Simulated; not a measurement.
# LuN (Fm-3m): converging a phonon calculation, part 3 of 4

Aim: how dense must the meshes and how high the cutoff be for the phonons of LuN (Fm-3m)?

DFT PBEsol, scalar-relativistic, plane waves, PAW; PAW set soft_1.

So far, highest frequency on the path or at a solved wavevector (cm⁻¹): step 3 (the dispersion) 601; step 4 (q mesh 2×2×2) 586; step 11 (k-mesh 24×24×24, q mesh 2×2×2) 586. The relaxed cell has a = 4.702 Å (conventional setting).

## Step 12: Side by side

Times are for 4 threads of Arm Neoverse V2, shared host. The runs compared:

| no. | k-mesh | lowest mode on the q mesh (acoustic modes at Γ apart) (cm⁻¹) | highest frequency on the path or at a solved wavevector (cm⁻¹) | time | memory (GiB) |
| --- | --- | --- | --- | --- | --- |
| 1 | 12×12×12 | 107.2 | 585.9 | 28 s | 0.93 |
| 2 | 16×16×16 | 107.0 | 586.3 | 62 s | 1.7 |
| 3 | 24×24×24 | 107.0 | 586.4 | 3.2 min | 4.7 |

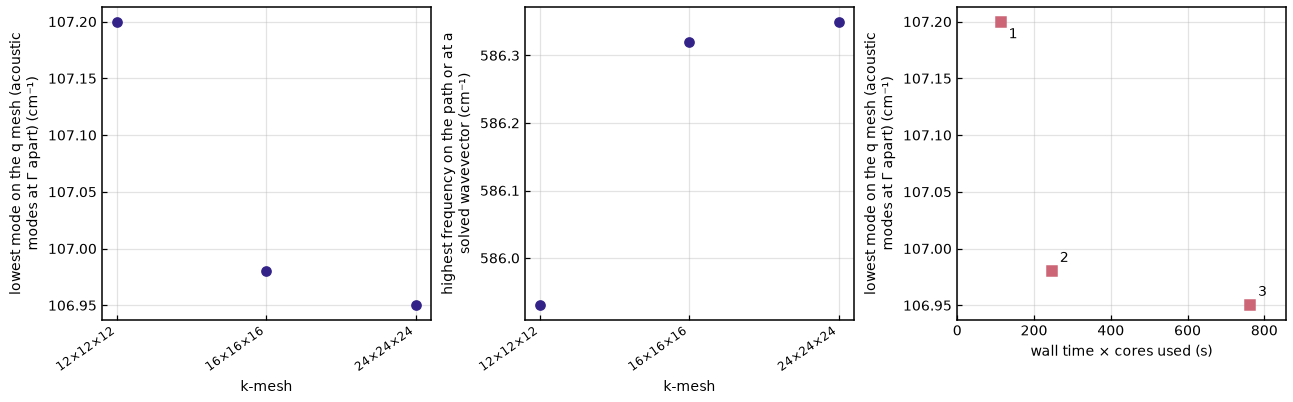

The series as plots; the last panel sets the first result against cost, with the runs numbered as in the table.

The phonon density of states has structure finer than the step of the table below, so its rows give means over 25 cm⁻¹, whole bins alone (the curve runs from 2.5 to 588 cm⁻¹). Peaks (cm⁻¹: height): 12×12×12 122.5: 0.0422, 177.5: 0.0390, 382.5: 0.0258, 487.5: 0.0264; 16×16×16 122.5: 0.0409, 177.5: 0.0386, 382.5: 0.0267, 487.5: 0.0274; 24×24×24 122.5: 0.0417, 177.5: 0.0386, 382.5: 0.0253, 487.5: 0.0270.

The runs together. Phonon density of states against wavenumber; means over each step; values in 1/cm⁻¹/cell:

| wavenumber (cm⁻¹) | 12×12×12 | 16×16×16 | 24×24×24 |
| --- | --- | --- | --- |
| 25 | 2.3e-4 | 2.4e-4 | 2.4e-4 |
| 50 | 0.00141 | 0.00145 | 0.00145 |
| 75 | 0.00601 | 0.00614 | 0.00617 |
| 100 | 0.0247 | 0.0246 | 0.0249 |
| 125 | 0.0342 | 0.0341 | 0.0340 |
| 150 | 0.0178 | 0.0179 | 0.0178 |
| 175 | 0.0211 | 0.0209 | 0.0209 |
| 200 | 0.0123 | 0.0124 | 0.0124 |
| 225 | 0.00216 | 0.00224 | 0.00225 |
| 250 | 3.8e-4 | 5.6e-4 | 6.4e-4 |
| 275 | 0.00116 | 0.00125 | 0.00130 |
| 300 | 0.00202 | 0.00210 | 0.00215 |
| 325 | 0.00497 | 0.00470 | 0.00546 |
| 350 | 0.0137 | 0.0134 | 0.0140 |
| 375 | 0.0227 | 0.0227 | 0.0224 |
| 400 | 0.0160 | 0.0162 | 0.0154 |
| 425 | 0.0142 | 0.0141 | 0.0140 |
| 450 | 0.0105 | 0.0107 | 0.0104 |
| 475 | 0.0115 | 0.0112 | 0.0114 |
| 500 | 0.0129 | 0.0130 | 0.0128 |
| 525 | 0.00546 | 0.00551 | 0.00541 |
| 550 | 0.00317 | 0.00320 | 0.00315 |
| 575 | 0.00131 | 0.00135 | 0.00133 |

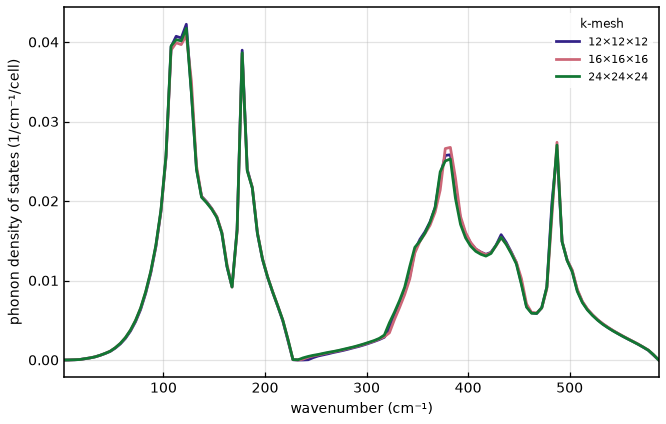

Phonon density of states against wavenumber.

The runs together, line C_V. C_V against temperature; values in J/mol-atom/K:

| temperature (K) | 12×12×12 = 16×16×16 | 24×24×24 |
| --- | --- | --- |
| 0 | 0 | 0 |
| 50 | 4.25 | 4.26 |
| 100 | 10.3 | 10.3 |
| 150 | 14.6 | 14.6 |
| 200 | 17.6 | 17.6 |
| 250 | 19.6 | 19.6 |
| 300 | 21.0 | 21.0 |
| 350 | 21.9 | 21.9 |
| 400 | 22.5 | 22.5 |
| 450 | 23.0 | 23.0 |
| 500 | 23.3 | 23.3 |
| 550 | 23.6 | 23.6 |
| 600 | 23.8 | 23.8 |
| 650 | 24.0 | 24.0 |
| 700 | 24.1 | 24.1 |
| 750 | 24.2 | 24.2 |
| 800 | 24.3 | 24.3 |
| 850 | 24.4 | 24.4 |
| 900 | 24.4 | 24.4 |
| 950 | 24.5 | 24.5 |
| 1000 | 24.5 | 24.5 |

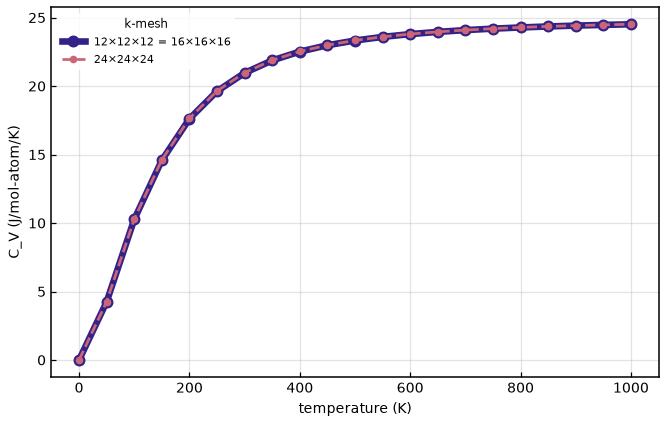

C_V against temperature.

## Step 13: Another cutoff, cutoff 170 eV, q mesh 2×2×2

The cutoff is set to 170 eV on a small fixed q mesh.

Contents of input.yaml:

```yaml
crystal:
  lattice:
    - [0.0, 2.3508731303, 2.3508731303]
    - [2.3508731303, 0.0, 2.3508731303]
    - [2.3508731303, 2.3508731303, 0.0]
  atoms:
    - { symbol: Lu, position: [0.0, 0.0, 0.0] }
    - { symbol: "N", position: [0.5, 0.5, 0.5] }
kpoints:
  mp_grid: { grid: [16, 16, 16] }
hamiltonian:
  xc: pbesol
  pseudopotentials: { kind: paw, paw: { folder: soft_1 }, xc_functional: pbe }
scf:
  occupations: { method: methfessel_paxton, width: 0.2 }
output:
  eigenvalues: true
phonons:
  method: dfpt
  qmesh: [2, 2, 2]
  temperatures: { t_max: 1000, t_step: 50 }
  qpath:
    path:
      - [[0.0, 0.0, 0.0], [0.5, 0.0, 0.5], [0.625, 0.25, 0.625]]
      - [[0.375, 0.375, 0.75], [0.0, 0.0, 0.0], [0.5, 0.5, 0.5], [0.5, 0.25, 0.75], [0.5, 0.0, 0.5]]
    npoints: 10
basis:
  ecutwfc: 170
```

Started as:

```
$ dft run input.yaml --threads 4 --pin off --max-ram 10240MiB --backend cpu --events-out ev --progress --plain --runs-dir out
```

Numbers of over 12 decimals in the logs are rounded to 6 here.

The program printed:

```text
Warning: basis.ecutwfc = 170 eV is below the records' recommended 420 eV, and the density's cutoff is lower with it unless basis.ecutrho_ratio is high enough to keep the records' density cutoff: compare with a run at a higher cutoff
[...]
Crystal: 2 atoms, lattice volume = 25.985 Å³
Basis set: ecut = 170 eV, 137 PW (Γ), exchange–correlation on 30×30×30 points (8 copies of the dense FFT grid, shifted against one another)
Bands: 19, of which v1, the nominal top of the filled ones, is band 15 counted from 1 (14 counted from 0)
Symmetry: 48 space group operations
k-points: 145 of 4096
[...]
SCF iter   1: F=—  HF=-14978.262239 eV  |F-HF|=—  |Δ(HF+E_count)|=         —  Δρ=1.69e-1  dr2=3.14e0  ethr=3.10e-3  ⟨swp⟩=3.3  Hψ=9781  notcnv=0
[...]
SCF iter  11: F=-14970.384724 eV  HF=-14970.384724 eV  |F-HF|=3.64e-12  |Δ(HF+E_count)|=  1.46e-11  S|Δr|=    0.00e0  Δρ=3.69e-8  dr2=1.50e-13  ethr=1.00e-12  ⟨swp⟩=4.3  Hψ=8883  notcnv=0
SCF 1 converged in 11 iterations: F = -14970.384724 eV  dr2 = 1.50e-13
[...]
SCF iter   2: F=-14970.384724 eV  HF=-14970.384724 eV  |F-HF|=1.82e-12  |Δ(HF+E_count)|=  2.22e-10  S|Δr|=    0.00e0  Δρ=7.70e-8  dr2=2.08e-12  ethr=1.00e-12  ⟨swp⟩=3.6  Hψ=7143  notcnv=0
SCF 2 converged in 2 iterations: F = -14970.384724 eV  dr2 = 2.08e-12
[...]
SCF converged after 11 iterations
[...]
Free energy (F): -14970.384724 eV
[...]
Internal energy: -14970.385154 eV  (E = F + TS)
E sigma→0 (E₀):  -14970.384831 eV
Entropy (-TS):   0.000430 eV (0.215 meV/atom)
Fermi energy:    17.044139 eV
[...]
--- Band table (eV; the first three rows and the last of 145) ---
  k-point 0: bands = [... 11 lower, 2.9414, 16.8522, 16.8522, 16.8522, 20.0729, 20.1932, 20.1932, 20.1932]
  k-point 1: bands = [... 11 lower, 3.0775, 16.6713, 16.6713, 16.9225, 20.2493, 20.3225, 20.3225, 20.5149]
  k-point 2: bands = [... 11 lower, 3.2671, 16.0016, 16.5212, 16.5212, 20.2937, 20.7007, 20.7007, 21.5075]
  k-point 144: bands = [... 11 lower, 3.7883, 14.3991, 15.0409, 15.0409, 21.9154, 21.9154, 25.2359, 26.2190]
[...]
ASR residual: 3.492e-3 → 0.000e0 eV/Å²; symmetrization residual: 1.148e-6 eV/Å²
  ASR residual per site (eV/Å²): 3.22e-3 3.49e-3
  Γ frequencies (cm⁻¹): 0.00 0.00 0.00 169.93 169.93 169.93
--- Phonons (arbitrary-q DFPT): 3 irreducible q on the 2×2×2 mesh ---
[...]
interpolated dispersion: 62 rows × 6 modes
[...]
```

The job ended after 33 s (4 threads of Arm Neoverse V2, shared host; peak memory 1.3 GiB).

The run finished; it serves as a test, and its numbers are not taken as the result.

## Step 14: Another cutoff, cutoff 230 eV, q mesh 2×2×2

The cutoff is set to 230 eV on a small fixed q mesh.

Changes to input.yaml since step 13:

```diff
@@ -27,2 +27,2 @@
 basis:
-  ecutwfc: 170
+  ecutwfc: 230
```

The program printed:

```text
[...]
Crystal: 2 atoms, lattice volume = 25.985 Å³
Basis set: ecut = 230 eV, 181 PW (Γ), exchange–correlation on 36×36×36 points (8 copies of the dense FFT grid, shifted against one another)
Bands: 19, of which v1, the nominal top of the filled ones, is band 15 counted from 1 (14 counted from 0)
Symmetry: 48 space group operations
k-points: 145 of 4096
[...]
SCF iter   1: F=—  HF=-14991.814712 eV  |F-HF|=—  |Δ(HF+E_count)|=         —  Δρ=6.37e-2  dr2=3.98e-1  ethr=3.10e-3  ⟨swp⟩=3.6  Hψ=9795  notcnv=0
[...]
SCF iter   9: F=-14991.075419 eV  HF=-14991.075419 eV  |F-HF|=1.82e-12  |Δ(HF+E_count)|=  1.55e-10  S|Δr|=    0.00e0  Δρ=6.78e-8  dr2=9.51e-13  ethr=1.00e-12  ⟨swp⟩=3.7  Hψ=11921  notcnv=0
SCF 1 converged in 9 iterations: F = -14991.075419 eV  dr2 = 9.51e-13
[...]
SCF iter   2: F=-14991.075419 eV  HF=-14991.075419 eV  |F-HF|=7.28e-12  |Δ(HF+E_count)|=  5.17e-10  S|Δr|=    0.00e0  Δρ=8.56e-8  dr2=2.10e-12  ethr=1.00e-12  ⟨swp⟩=3.8  Hψ=7413  notcnv=0
SCF 2 converged in 2 iterations: F = -14991.075419 eV  dr2 = 2.10e-12
[...]
SCF converged after 9 iterations
[...]
Free energy (F): -14991.075419 eV
[...]
Internal energy: -14991.075619 eV  (E = F + TS)
E sigma→0 (E₀):  -14991.075469 eV
Entropy (-TS):   0.000200 eV (0.100 meV/atom)
Fermi energy:    17.193372 eV
[...]
--- Band table (eV; the first three rows and the last of 145) ---
  k-point 0: bands = [... 11 lower, 11.6967, 17.3007, 17.3007, 17.3007, 20.3784, 20.3784, 20.3784, 20.6547]
  k-point 1: bands = [... 11 lower, 11.6972, 16.9123, 17.1128, 17.1128, 20.4239, 20.5064, 20.5064, 21.0068]
  k-point 2: bands = [... 11 lower, 11.6763, 15.9492, 16.6287, 16.6287, 20.4920, 20.8401, 20.8401, 21.8022]
  k-point 144: bands = [... 11 lower, 11.5761, 14.4001, 14.8333, 14.8333, 21.4425, 21.4425, 25.5598, 26.2191]
[...]
ASR residual: 7.509e-5 → 0.000e0 eV/Å²; symmetrization residual: 9.380e-7 eV/Å²
  ASR residual per site (eV/Å²): 7.51e-5 7.99e-7
  Γ frequencies (cm⁻¹): 0.00 0.00 0.00 188.93 188.93 188.93
--- Phonons (arbitrary-q DFPT): 3 irreducible q on the 2×2×2 mesh ---
[...]
interpolated dispersion: 62 rows × 6 modes
[...]
```

Run time: 34 s. Hardware: 4 threads; peak memory 1.2 GiB; 2.1 min of CPU time.

The run finished; it serves as a test, and its numbers are not taken as the result.

## Step 15: Another cutoff, cutoff 290 eV, q mesh 2×2×2

The cutoff is set to 290 eV on a small fixed q mesh.

Changes to input.yaml since step 14:

```diff
@@ -27,2 +27,2 @@
 basis:
-  ecutwfc: 230
+  ecutwfc: 290
```

The program printed:

```text
[...]
Crystal: 2 atoms, lattice volume = 25.985 Å³
Basis set: ecut = 290 eV, 283 PW (Γ), exchange–correlation on 40×40×40 points (8 copies of the dense FFT grid, shifted against one another)
Bands: 19, of which v1, the nominal top of the filled ones, is band 15 counted from 1 (14 counted from 0)
Symmetry: 48 space group operations
k-points: 145 of 4096
[...]
SCF iter   1: F=—  HF=-14994.174803 eV  |F-HF|=—  |Δ(HF+E_count)|=         —  Δρ=5.14e-2  dr2=4.51e-1  ethr=3.10e-3  ⟨swp⟩=4.3  Hψ=10945  notcnv=0
[...]
SCF iter  10: F=-14994.084198 eV  HF=-14994.084198 eV  |F-HF|=0.00e0  |Δ(HF+E_count)|=  1.82e-11  S|Δr|=    0.00e0  Δρ=2.09e-8  dr2=6.28e-14  ethr=1.00e-12  ⟨swp⟩=6.2  Hψ=13428  notcnv=0
SCF 1 converged in 10 iterations: F = -14994.084198 eV  dr2 = 6.28e-14
[...]
SCF iter   2: F=-14994.084198 eV  HF=-14994.084198 eV  |F-HF|=3.64e-12  |Δ(HF+E_count)|=   4.74e-7  S|Δr|=    0.00e0  Δρ=8.07e-8  dr2=1.27e-12  ethr=1.00e-12  ⟨swp⟩=6.8  Hψ=12299  notcnv=0
SCF 2 converged in 2 iterations: F = -14994.084198 eV  dr2 = 1.27e-12
[...]
SCF converged after 10 iterations
[...]
Free energy (F): -14994.084198 eV
[...]
Internal energy: -14994.084531 eV  (E = F + TS)
E sigma→0 (E₀):  -14994.084281 eV
Entropy (-TS):   0.000333 eV (0.167 meV/atom)
Fermi energy:    17.224688 eV
[...]
--- Band table (eV; the first three rows and the last of 145) ---
  k-point 0: bands = [... 11 lower, 14.0160, 17.3360, 17.3360, 17.3360, 20.4001, 20.4001, 20.4001, 20.8464]
  k-point 1: bands = [... 11 lower, 14.0152, 16.9840, 17.1511, 17.1511, 20.4503, 20.5237, 20.5237, 21.1603]
  k-point 2: bands = [... 11 lower, 14.0144, 16.2175, 16.7012, 16.7012, 20.5326, 20.8628, 20.8628, 21.9182]
  k-point 144: bands = [... 11 lower, 14.0104, 14.7902, 14.9613, 14.9613, 21.5062, 21.5062, 25.6751, 26.2955]
[...]
ASR residual: 1.983e-5 → 0.000e0 eV/Å²; symmetrization residual: 1.620e-6 eV/Å²
  ASR residual per site (eV/Å²): 1.98e-5 2.72e-6
  Γ frequencies (cm⁻¹): 0.00 0.00 0.00 237.08 237.08 237.08
--- Phonons (arbitrary-q DFPT): 3 irreducible q on the 2×2×2 mesh ---
[...]
interpolated dispersion: 62 rows × 6 modes
[...]
```

The job ended after 40 s (4 threads; peak memory 1.3 GiB).

The run finished; it serves as a test, and its numbers are not taken as the result.

## Step 16: Another cutoff, cutoff 360 eV, q mesh 2×2×2

The cutoff is set to 360 eV on a small fixed q mesh.

Changes to input.yaml since step 15:

```diff
@@ -27,2 +27,2 @@
 basis:
-  ecutwfc: 290
+  ecutwfc: 360
```

The program printed:

```text
[...]
Crystal: 2 atoms, lattice volume = 25.985 Å³
Basis set: ecut = 360 eV, 411 PW (Γ), exchange–correlation on 48×48×48 points (8 copies of the dense FFT grid, shifted against one another)
Bands: 19, of which v1, the nominal top of the filled ones, is band 15 counted from 1 (14 counted from 0)
Symmetry: 48 space group operations
k-points: 145 of 4096
[...]
k-point 144: bands = [... 11 lower, 14.1321, 14.8209, 14.9642, 14.9642, 21.4858, 21.4858, 25.6910, 26.2933]
[...]
ASR residual: 1.337e-5 → 0.000e0 eV/Å²; symmetrization residual: 1.968e-6 eV/Å²
  ASR residual per site (eV/Å²): 2.50e-6 1.34e-5
  Γ frequencies (cm⁻¹): 0.00 0.00 0.00 231.71 231.71 231.71
--- Phonons (arbitrary-q DFPT): 3 irreducible q on the 2×2×2 mesh ---
[...]
interpolated dispersion: 62 rows × 6 modes
[...]
[key lines of the parts left out:]
SCF converged after 12 iterations
Free energy (F): -14994.406033 eV
Fermi energy:    17.221957 eV
```

Run time: 56 s. Hardware: 4 threads; peak memory 1.5 GiB; 3.6 min of CPU time.

Frequencies (cm⁻¹) solved at each irreducible wavevector; negative means imaginary. Frequencies by wavevector, by row:

| q in reciprocal lattice units | star | mode 1 | mode 2 | mode 3 | mode 4 | mode 5 | mode 6 |
| --- | --- | --- | --- | --- | --- | --- | --- |
| 0 0 0 | 1 | 0 | 0 | 0 | 231.7 | 231.7 | 231.7 |
| 0 0 -0.5 | 4 | 106.8 | 106.8 | 225.3 | 427.1 | 427.1 | 583.5 |
| 0 -0.5 -0.5 | 3 | 125.3 | 125.3 | 178.9 | 319.4 | 319.4 | 481.7 |

The highest optical mode at the zone centre (no LO-TO term) is 231.7 cm⁻¹, -3.6 cm⁻¹ against the base run.

## Step 17: Another cutoff, cutoff 550 eV, q mesh 2×2×2

The cutoff is set to 550 eV on a small fixed q mesh.

Changes to input.yaml since step 16:

```diff
@@ -27,2 +27,2 @@
 basis:
-  ecutwfc: 360
+  ecutwfc: 550
```

The program printed:

```text
[...]
Crystal: 2 atoms, lattice volume = 25.985 Å³
Basis set: ecut = 550 eV, 749 PW (Γ), exchange–correlation on 54×54×54 points (8 copies of the dense FFT grid, shifted against one another)
Bands: 19, of which v1, the nominal top of the filled ones, is band 15 counted from 1 (14 counted from 0)
Symmetry: 48 space group operations
k-points: 145 of 4096
[...]
k-point 144: bands = [... 11 lower, 14.1247, 14.8169, 14.9603, 14.9603, 21.4804, 21.4804, 25.6940, 26.2945]
[...]
ASR residual: 1.735e-4 → 0.000e0 eV/Å²; symmetrization residual: 9.907e-7 eV/Å²
  ASR residual per site (eV/Å²): 1.74e-4 2.30e-6
  Γ frequencies (cm⁻¹): 0.00 0.00 0.00 234.16 234.16 234.16
--- Phonons (arbitrary-q DFPT): 3 irreducible q on the 2×2×2 mesh ---
[...]
interpolated dispersion: 62 rows × 6 modes
[...]
[key lines of the parts left out:]
SCF converged after 12 iterations
Free energy (F): -14994.448246 eV
Fermi energy:    17.217730 eV
```

Run time: 94 s. Hardware: 4 threads; peak memory 2.1 GiB.

Frequencies (cm⁻¹) solved at each irreducible wavevector; negative means imaginary. Frequencies by wavevector, by row:

| q in reciprocal lattice units | star | mode 1 | mode 2 | mode 3 | mode 4 | mode 5 | mode 6 |
| --- | --- | --- | --- | --- | --- | --- | --- |
| 0 0 0 | 1 | 0 | 0 | 0 | 234.2 | 234.2 | 234.2 |
| 0 0 -0.5 | 4 | 106.8 | 106.8 | 225.4 | 428.6 | 428.6 | 585.8 |
| 0 -0.5 -0.5 | 3 | 125.9 | 125.9 | 179.4 | 321.7 | 321.7 | 484 |

The highest optical mode at the zone centre (no LO-TO term) is 234.2 cm⁻¹, -1.1 cm⁻¹ against the base run.

(Part 3 of 4 ends here.)

[Logs are printed without paths, hosts, clocks, repeated set-up lines and the standing remarks that a program may print on its own settings, such as how far it seeks lower states.]

[Hosts, paths, dates, database ids (printed as entryN), source tags and the programs' standing remarks are cut or masked in the printed files.]
